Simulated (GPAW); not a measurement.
# Bands of SnO along high-symmetry lines

Romarchite (SnO) in the tetragonal space group P4/nmm, with a = 3.799 Å and c = 4.841 Å. These bands were computed with LDA in GPAW (a plane-wave cutoff of 600 eV). Dots are the computed points. Zero is the top of the valence band.

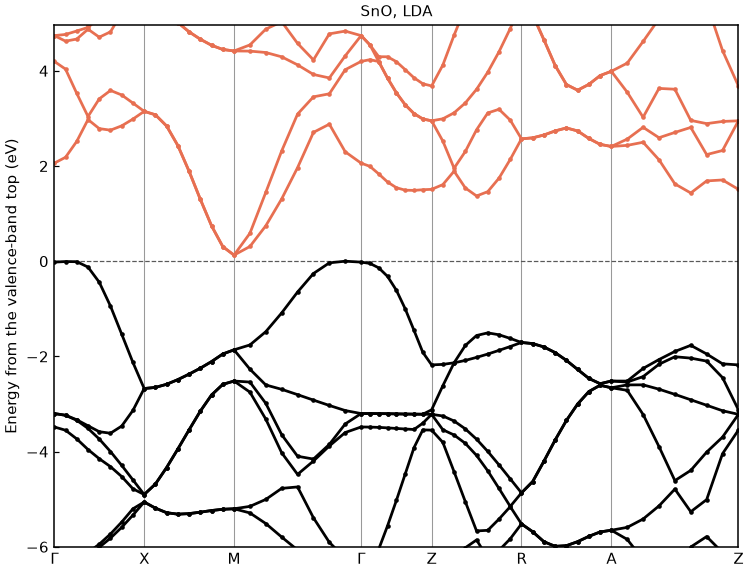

On the lines shown, the highest filled state is between Γ and M (about 12 % of the way from Γ), the lowest empty one at M. The gap between them is 0.13 eV and indirect; the smallest vertical gap is 1.97 eV, between Γ and Z (about 25 % of the way from Γ). Another maximum, between Γ and X (about 12 % of the way from Γ), lies only 7 meV lower. No spin–orbit coupling is included, which for Sn changes the bands noticeably.

| point | highest filled (eV) | lowest empty (eV) | difference (eV) |
| --- | --- | --- | --- |
| Γ | −0.02 | 2.06 | 2.08 |
| X | −2.67 | 3.15 | 5.82 |
| M | −1.86 | 0.13 | 1.99 |
| Z | −2.18 | 1.51 | 3.69 |
| R | −1.71 | 2.57 | 4.28 |
| A | −2.52 | 2.41 | 4.93 |

Measured cost of this study's runs, whether or not they are used above (GPAW, LDA, SnO, 4 atoms, cutoff 600 eV), all on 4 MPI ranks of Arm Neoverse V1, shared host:

| run | k-mesh | wall time |
| --- | --- | --- |
| SCF | 6×6×6 | 18 s |
| bands | – | 22 s |

Each time is that of one step. Some steps read the files of earlier runs, which need not all be listed here.
